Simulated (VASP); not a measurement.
# Electronic density of states of BaF₂

Frankdicksonite (BaF₂) in the cubic space group Fm3̄m, with a = 6.212 Å. Computed with SCAN in VASP (11 × 11 × 11 k-points). The cell was relaxed with SCAN. Zero is the top of the valence band.

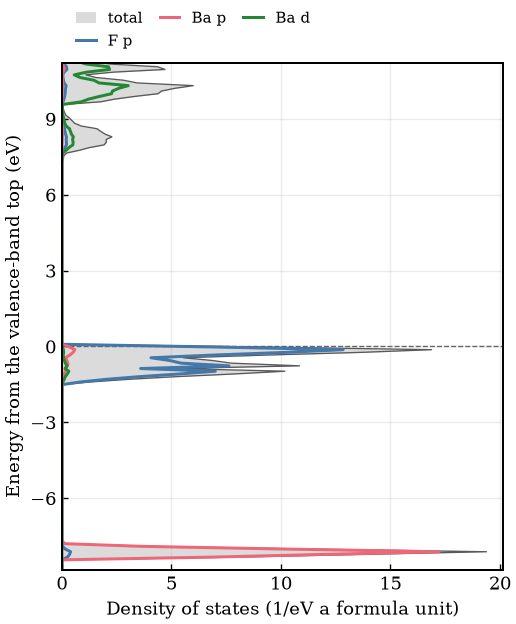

Between 0 and 7.21 eV the mesh has no states: that is the gap. From about −1.4 eV up to zero the filled states follow one another without a break and hold 12 electrons a formula unit; taken together they are mostly F p (about 70 %). Below them, between −8.3 and −7.8 eV, lie states for 6 electrons: mostly Ba p (about 90 %). The run's other 6 electrons a formula unit lie deeper. SCAN as a rule gives too small a gap, so the measured one is probably larger. Just above the gap the states are so sparse that the curve seems empty up to about 7.7 eV. Shares are parts of the total, and like the curves by orbital they count only what lies inside spheres round the atoms.

Measured cost: 8.9 min on 2 MPI ranks of AMD EPYC 7R43 (Zen 3), shared host (VASP, SCF and DOS, SCAN, BaF2, 3 atoms, k-mesh 11×11×11, cutoff 520 eV).
